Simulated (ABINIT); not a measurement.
# Neighbours in BP, shell by shell

BP (space group F4̄3m, No. 216), a = 4.493 Å. Cell and atoms were relaxed with LDA in ABINIT.

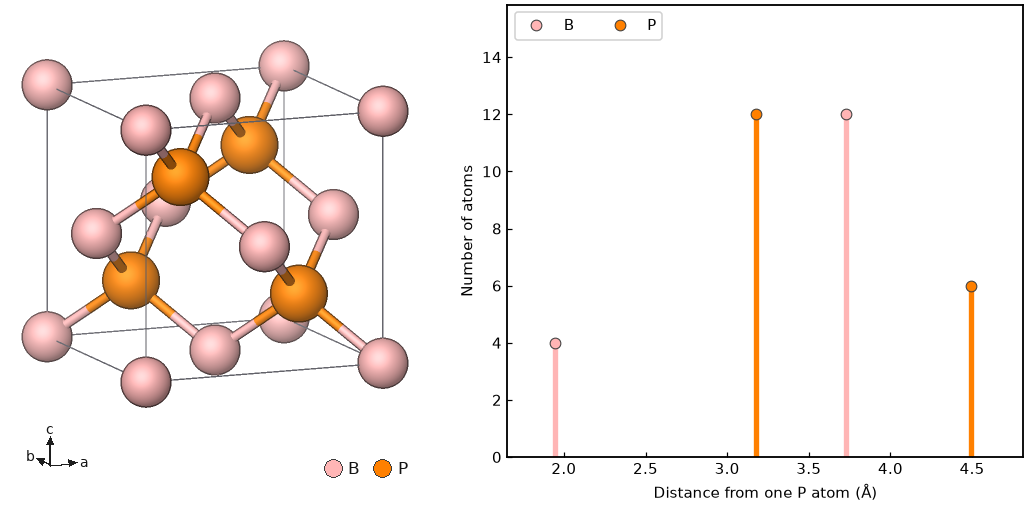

Counting outward from one P, the atoms come in shells: 4 B at 1.95 Å, 12 P at 3.18 Å, 12 B at 3.73 Å and 6 P at 4.49 Å. A pair distribution function has its peaks at these distances, each broadened by the atoms' motion. The nearest other P atoms lie 3.18 Å away, 1.63 times as far as the first shell.

| distance (Å) | element | atoms |
| --- | --- | --- |
| 1.946 | B | 4 |
| 3.177 | P | 12 |
| 3.725 | B | 12 |
| 4.493 | P | 6 |

Run time: 12 s on 8 MPI ranks of Intel Xeon at 2.50GHz (Skylake/Cascade Lake), shared host (ABINIT, relax cell and atoms, LDA, BP, 2 atoms, k-mesh 6×6×6, cutoff 544.2 eV).
